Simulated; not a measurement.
# Ga_i (6-fold void) in GaN (P6_3mc), charge +2, part 2 of 2

How does the lattice of GaN (P6_3mc) respond to Ga_i (6-fold void) at charge +2, and which states lie at the filling edge? The model is a cell of 72 host atoms with 1 Ga put in.

Plane-wave PAW DFT, r2SCAN; relaxation and single points of a defect supercell at fixed charge in a uniform background.

So far: The structure; Geometry, r2SCAN.

In doubt: warnings of the run leave room for a lower electronic state (step 2), so energies may not be the lowest and differences between runs may mislead.

### Step 2. Geometry, r2SCAN (continued)

Level of this step: plane-wave PAW DFT, r2SCAN; relaxation of all atoms of a defect supercell at fixed charge in a uniform background; PAW set soft_1.

Relaxation path:

```
step  energy less that of the first step (eV)  largest force component (eV/Å)
   1                                   0.0000                          6.2384
   2                                  -3.9181                          2.0361
   3                                  -5.1135                          0.3172
   4                                  -5.1327                          0.5182
   5                                  -5.1577                          0.0631
   6                                  -5.1583                          0.0096
```

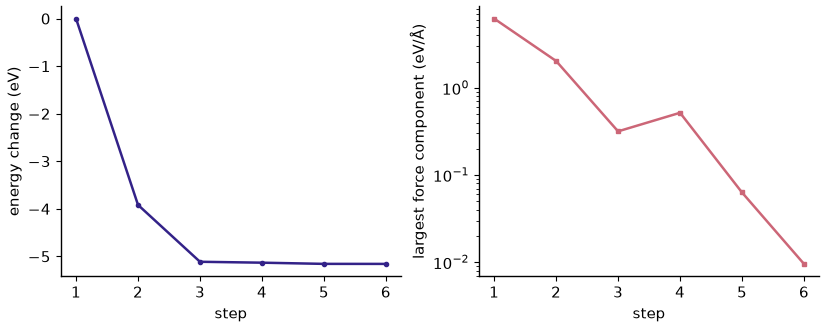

Energy and largest force along the relaxation.

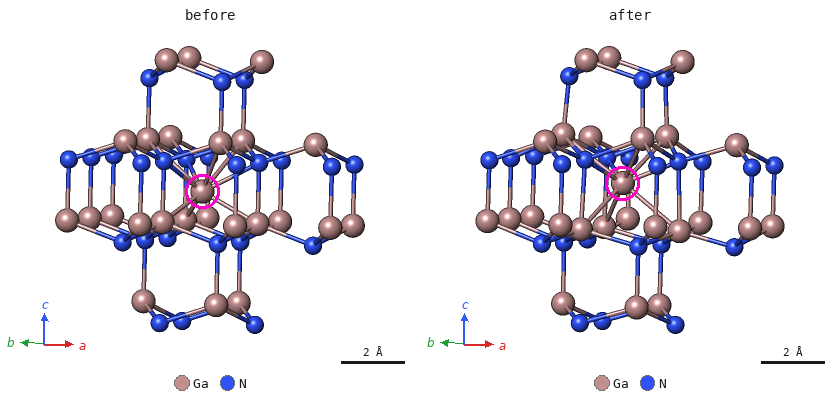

Before and after: the atoms that start within 5 Å of the centre. Ga73, which moves most, is ringed if it is among them.

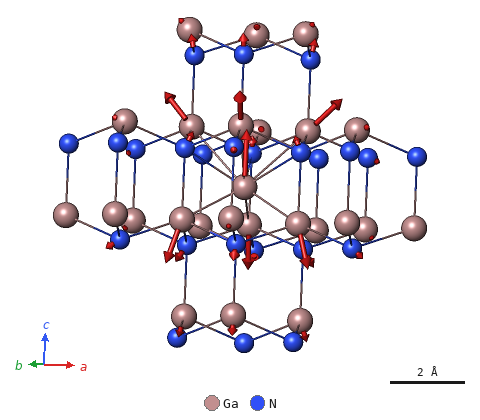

Displacements in the relaxation from the typed sites near the centre, exaggerated, the mean shift taken out; the longest in the cell stands for 0.29 Å.

The atoms that moved most (Å, from the sites as typed, ahead of the random displacement, the mean shift of all atoms taken out):

| atom | dx | dy | dz | length |
| --- | --- | --- | --- | --- |
| Ga73 | 0.000 | 0.001 | 0.288 | 0.288 |
| Ga65 | 0.153 | 0.083 | 0.164 | 0.239 |
| Ga33 | 0.004 | -0.173 | 0.163 | 0.238 |
| Ga41 | -0.145 | 0.083 | 0.165 | 0.235 |
| Ga62 | 0.058 | -0.033 | -0.215 | 0.225 |
| Ga70 | -0.002 | 0.074 | -0.212 | 0.224 |
| Ga38 | -0.065 | -0.035 | -0.211 | 0.224 |
| N43 | -0.018 | 0.011 | 0.085 | 0.088 |

The largest force component ends at 0.0096 eV/Å, within the tolerance of 0.02 eV/Å. The energy fell by 5.16 eV, counted from the randomly displaced start.

Neighbours of Ga73 at the end:

```csv
atom,distance (Å)
N68,1.958
N60,1.958
N36,1.959
Ga62,2.412
Ga70,2.414
Ga38,2.415
Ga41,2.499
Ga65,2.504
Ga33,2.505
```

### Step 3. Single point on the relaxed structure

Defect states can disperse in a cell of this size, so the energy is taken again at a 2×2×2 shifted mesh, on the relaxed structure. This run also reports how far each state near the gap is spread, and the spin density at the nuclei.

The sampling is now a 2×2×2 shifted mesh.

The input, qp2_M1.point/input.yaml:

```yaml
crystal:
  checkpoint: "../qp2_M1.relax.run"
  host: checkpoint
total_charge: 2
basis:
  ecutwfc: 500
  xc_grid: 2
hamiltonian:
  xc: r2scan
  pseudopotentials: { kind: paw, paw: { folder: soft_1 } }
kpoints:
  mp_grid: { grid: [2, 2, 2], shift: [0.5, 0.5, 0.5] }
magnetization:
  spin_polarized: true
  initial_magnetization: 1
  spin_locking: { lock_magnetization: hard }
scf:
  occupations: { method: fermi_dirac, width: 0.01 }
  max_iter: 100
output:
  forces: true
  eigenvalues: true
  charged_corrections:
    epsilon: [5.83, 5.83, 6.02]
    static_epsilon: [10.1, 10.1, 11.19]
    defect_position: [0.666667, 0.666667, 0.09375]
  eigenstates: { localisation: true }
  populations: true
  efg: {}
checkpoint:
  read: "../qp2_M1.relax.run"
  write: "../qp2_M1.point.run"
  compress: false
  write_wavefunctions: false
  write_every: 100000
```

The run is started by

```sh
dft run input.yaml --threads 8 --pin off --max-ram 15073MiB --backend cpu --events-out ev --progress --plain --runs-dir out
```

Numbers of over 12 decimals in the logs are rounded to 6 here.

The log of the run:

```text
[...]
crystal.checkpoint: the structure is that of <dir>, a `relax` run, at its step 6: its result, under r2scan at a charge of 2 e; 73 atoms read, 0 with a starting moment; crystal.structure_sha256 for this input is
[...]
Crystal: 73 atoms, lattice volume = 818.845 Å³
Basis set: ecut = 500 eV, 20899 PW (Γ), exchange–correlation on 144×144×160 points (8 copies of the dense FFT grid, shifted against one another)
Bands: 403, of which v1, the nominal top of the filled ones, is band 330 counted from 1 (329 counted from 0)
Symmetry: 1 space group operations
[...]
k-points: 4 of 8 (time reversal used)
[...]
Stability of the state it starts from, as read at its close in the collinear treatment: not read, because the mixer in use, unlike msr1, does not test its closes by its own steps (another_mixer); its run was given moments
Starting moments: Σ|m| = 1 μB on 73 of 73 sites; this step starts from the density that it was given
[...]
SCF iter   9: F=-154156.431217 eV  HF=-154156.431217 eV  |F-HF|=4.07e-8  |Δ(HF+E_count)|=   2.47e-8  Δρ=2.37e-6 (↑2.35e-6 ↓2.37e-6)  dr2=9.38e-8  dr2_τ=5.68e-10  dr2_m=3.81e-10  M=1.000 μB ∫|m|=1.224 μB  ethr=1.52e-11  ⟨swp⟩=4.1  Hψ=8668  notcnv=0
SCF 1 converged in 9 iterations: F = -154156.431217 eV  dr2 = 9.38e-8
[...]
this state was not tested for a lower state beside it, because the mixer in use, unlike msr1, does not test its closes by its own steps (another_mixer; see scf.mixing.algorithm and scf.lower_state_search)
SCF converged after 9 iterations
Magnetization: 1.0000 μB (330.0000 up, 329.0000 down)
Absolute magnetization: 1.1918 μB (∫|ρ↑−ρ↓|, with the PAW one-centre terms)
[...]
Per-site moments (μB) at R_I (Å): [(-2.2701820844167785e-5, 0.798881), (0.00033429, 0.801093), (0.000932247, 0.800417), [... 70 left out ...]
Free energy (F): -154156.431217 eV
[...]
Internal energy: -154156.431217 eV  (E = F + TS)
E sigma→0 (E₀):  -154156.431217 eV
Fermi energy:    11.993589 (↑ 12.367314, ↓ 10.989130) eV
[...]
--- Forces (eV/Å), atoms counted from 1 ---
  atom   1  Ga    -0.02072076     0.01178652     0.00289993
  atom   2  Ga     0.00958622    -0.00837114     0.00020001
  [... 33 atoms left out ...]
  atom  36  N      0.08220323     0.03746963    -0.06204890
  [... 1 atom left out ...]
  atom  38  Ga    -0.01675286    -0.02365176    -0.00715770
  atom  39  N      0.00882481     0.05916152     0.02256109
  [... 7 atoms left out ...]
  atom  47  N      0.03400560    -0.02295999     0.00992067
  [... 12 atoms left out ...]
  atom  60  N     -0.04693522     0.03325445    -0.02123929
  [... 1 atom left out ...]
  atom  62  Ga     0.02461291    -0.01977249    -0.00143358
  [... 5 atoms left out ...]
  atom  68  N      0.00496444    -0.08681805    -0.07523658
  [... 1 atom left out ...]
  atom  70  Ga     0.01246286     0.02391386    -0.01089941
  atom  71  N     -0.04677233    -0.02843842     0.02648385
  [... 1 atom left out ...]
  atom  73  Ga     0.00129332    -0.00648222     0.03585936
  max |Σ_I F_I| component: 5.50e-3 eV/Å
--- PAW observables at the nuclei: V_zz in 10²¹ V/m², potentials from the cell's mean, atoms counted from 1 ---
  [... 70 lines on atoms farther from the defect left out ...]
  atom  36  N  V_zz =    +1.682014   η = 0.2952   by run symmetry: allowed
            electrostatic potential = -517.629004 V   contact ρ = 1413.763540 e/Å³   contact ρ_s (e/Å³): all electrons +0.734084, valence +0.791482
  [... 2 lines on atoms farther from the defect left out ...]
  atom  38  Ga V_zz =   +13.135488   η = 0.5903   by run symmetry: allowed
[...]
atom  39  N  V_zz =    +1.111270   η = 0.1580   by run symmetry: allowed
[...]
atom  47  N  V_zz =    +1.100037   η = 0.1624   by run symmetry: allowed
[...]
atom  60  N  V_zz =    +1.696058   η = 0.3000   by run symmetry: allowed
[...]
atom  62  Ga V_zz =   +13.214442   η = 0.5815   by run symmetry: allowed
[...]
atom  68  N  V_zz =    +1.682097   η = 0.3059   by run symmetry: allowed
[...]
atom  70  Ga V_zz =   +13.214190   η = 0.5883   by run symmetry: allowed
[...]
atom  71  N  V_zz =    +1.114904   η = 0.1615   by run symmetry: allowed
[...]
atom  73  Ga V_zz =    -1.009175   η = 0.0906   by run symmetry: allowed
[...]
F Makov-Payne    = n/a  (the rows are of the electrons' constant alone; dft place-levels tells what screens the charge)
[...]
--- Band table (eV; the first three rows and the last of 8) ---
[...]
[... further k-points left out ...]
--- Löwdin populations: 73 sites ---
  site symbol       q [e]    m [muB]
     0     Ga     12.1252    -0.0000
     1     Ga     12.1273     0.0010
  [... 33 atoms left out ...]
    35      N      5.7836     0.0741
  [... 1 atom left out ...]
    37     Ga     12.1403    -0.0027
    38      N      5.7912     0.0865
  [... 7 atoms left out ...]
    46      N      5.7910     0.0874
  [... 12 atoms left out ...]
    59      N      5.7836     0.0747
  [... 1 atom left out ...]
    61     Ga     12.1405    -0.0022
  [... 5 atoms left out ...]
    67      N      5.7836     0.0747
  [... 1 atom left out ...]
    69     Ga     12.1404    -0.0027
    70      N      5.7911     0.0870
  [... 1 atom left out ...]
    72     Ga     12.4000     0.3613
  spilling = 0.001766 (of n_electrons = 659.000000)
```

It took 3.8 min on 8 threads of Arm Neoverse V1, shared host; peak memory 9.9 GiB; 29 min of CPU time.

Under r2SCAN at a 2×2×2 shifted mesh the largest force component on this structure is 0.09 eV/Å.

States next to the filling edge at the first k-point, on the run's own zero (eigenstates.tsv). The participation number counts the atoms that a state is spread over, of 73; bands count from 0.

```csv
spin,band,energy (eV),occupation,participation,largest share on,share
down,323,9.089,1.00,41.0,N72,0.05
down,324,9.123,1.00,41.6,N48,0.05
down,325,9.164,1.00,44.3,N64,0.05
down,326,9.184,1.00,39.3,N48,0.04
down,327,9.399,1.00,46.4,N7,0.03
down,328,9.450,1.00,40.4,N8,0.04
down,329,12.571,0.00,10.1,Ga73,0.26
down,330,13.684,0.00,64.8,Ga73,0.03
down,331,14.195,0.00,47.1,N68,0.05
down,332,14.334,0.00,51.5,N60,0.05
down,333,14.470,0.00,62.3,Ga41,0.04
up,324,9.106,1.00,40.0,N48,0.06
up,325,9.135,1.00,43.6,N64,0.05
up,326,9.168,1.00,39.0,N48,0.04
up,327,9.377,1.00,45.2,N7,0.04
up,328,9.435,1.00,39.5,N8,0.05
up,329,11.648,1.00,9.0,Ga73,0.28
up,330,13.611,0.00,65.2,N36,0.03
up,331,14.103,0.00,42.6,Ga70,0.05
up,332,14.252,0.00,42.8,N60,0.06
up,333,14.434,0.00,61.4,Ga41,0.03
up,334,14.540,0.00,55.4,N60,0.05
```

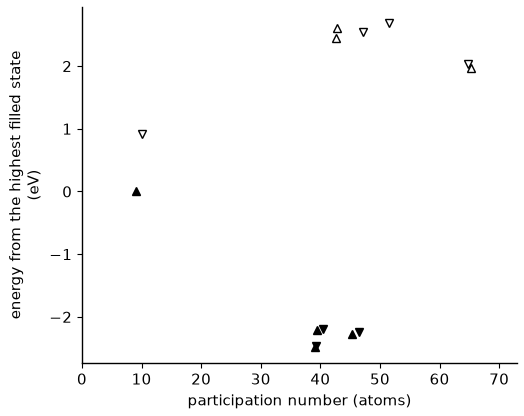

States next to the filling edge at the first k-point: energy against spread. Filled marks are occupied, open marks empty; triangles up and down are the spins.

Under r2SCAN at the first k-point of a 2×2×2 shifted mesh, the highest filled state is spin up, spread over 9 of 73 atoms, and the lowest empty one, 0.92 eV above it, is spin down, spread over 10 of 73 atoms.

Löwdin populations of the atoms near the centre, and their excess over far atoms of the same element, which can also hold differences between inequivalent host sites (the log counts sites from 0):

```
atom  distance from the centre (Å)  electrons  excess
Ga73                          0.29     12.400   0.276
 N36                          2.09      5.784  -0.023
 N60                          2.09      5.784  -0.023
 N68                          2.09      5.784  -0.023
Ga62                          2.25     12.141   0.017
Ga38                          2.25     12.140   0.016
Ga70                          2.25     12.140   0.016
 N39                          2.53      5.791  -0.015
```

The largest moments in the atoms' spheres: Ga73 0.11, N47 0.07, N71 0.07, N39 0.07, N68 0.06, N60 0.06 μB.

Isotropic hyperfine couplings from the contact spin densities (Fermi contact term with core polarisation, no dipolar part), the largest:

```
atom  isotope  distance from the centre (Å)  contact spin density (e/Å³)  A (MHz)
Ga73     69Ga                          0.29                         25.4   4056.6
 Ga9     69Ga                          4.05                        0.709    113.0
Ga49     69Ga                          4.05                        0.704    112.2
Ga57     69Ga                          4.05                        0.698    111.3
Ga70     69Ga                          2.25                       -0.533    -85.0
Ga38     69Ga                          2.25                       -0.533    -85.0
Ga62     69Ga                          2.25                       -0.524    -83.5
 N60      14N                          2.09                        0.738     35.3
 N68      14N                          2.09                        0.737     35.3
 N36      14N                          2.09                        0.734     35.1
```

From the caveats of place-levels on the r2SCAN run of this state at a 2×2×2 shifted mesh, each cut to its opening words:

- charge +2 (1 μB): it parts from the run at its places by a charge that spreads by about 2.2 Å along one vector (1.4 Å or more is wide), by its potential at epsilon [5.83, 5.83, [...]
- charge +2 (1 μB): its displacements don't fall off away from the defect: farther atoms stand 0.025 Å off the host's places
- charge +2 (1 μB): flagged: stability check not made

### Step 4. Outcome

```
charge                                                                 : +2
total moment                                                           : 1.00 μB, locked in the input
energy gained in the first finished relaxation of this state as set up : 5.16 eV, from the start as set up
largest displacement from the places given at the start                : 0.29 Å
neighbours of Ga73                                                     : N 1.96, N 1.96, N 1.96, Ga 2.41, Ga 2.41, Ga 2.42 Å
correction by place-levels, image charge and alignment (r2SCAN)        : 1.35 eV
highest filled state at the first k-point                              : spin up, spread over 9 of 73 atoms
lowest empty state at the first k-point                                : 0.92 eV above it, spin down, spread over 10 of 73 atoms
largest moment in an atom's sphere                                     : 0.11 μB on Ga73
largest contact hyperfine coupling                                     : 4057 MHz (69Ga, Ga73)
```

What this shows: At charge +2 the cell relaxes by 5.16 eV from its start (a figure that depends in part on that start) in its first finished relaxation; after the last one (r2SCAN) atoms stand up to 0.29 Å from the places given at the start; at the first k-point the highest filled state is spread over 9 of 73 atoms and the lowest empty one lies 0.92 eV above it. place-levels (r2SCAN) holds charge +2 at 1 μB, and puts (+3/+2) at 1.30 eV and (+2/+1) at 1.53 eV above the valence top, with a gap of 2.35 eV. The energy fell by 5.158 eV from the randomly displaced start; against the sites as typed, Ga73 ends farthest off, by 0.29 Å, once the mean shift is taken out. Against a neutral run at the same places, place-levels reads the difference in charge as wide (2.16 Å where it is widest against the cell, wide from 1.43 Å); the carrier so read can be that of either run. Limits: r2SCAN makes the gap too small and tends to spread out bound carriers.

[Logs are printed without paths, hosts, clocks, repeated set-up lines and the standing remarks that a program may print on its own settings, such as how far it seeks lower states.]

[Hosts, paths, dates, database ids (printed as entryN), source tags and the programs' standing remarks are cut or masked in the printed files.]

[A defect's name tells the site on which it was built; relaxed atoms can leave that site.]

[For some hosts the program warned that the k-mesh of the response run may be too coarse for force constants and the static dielectric constant; such warnings are not shown here.]
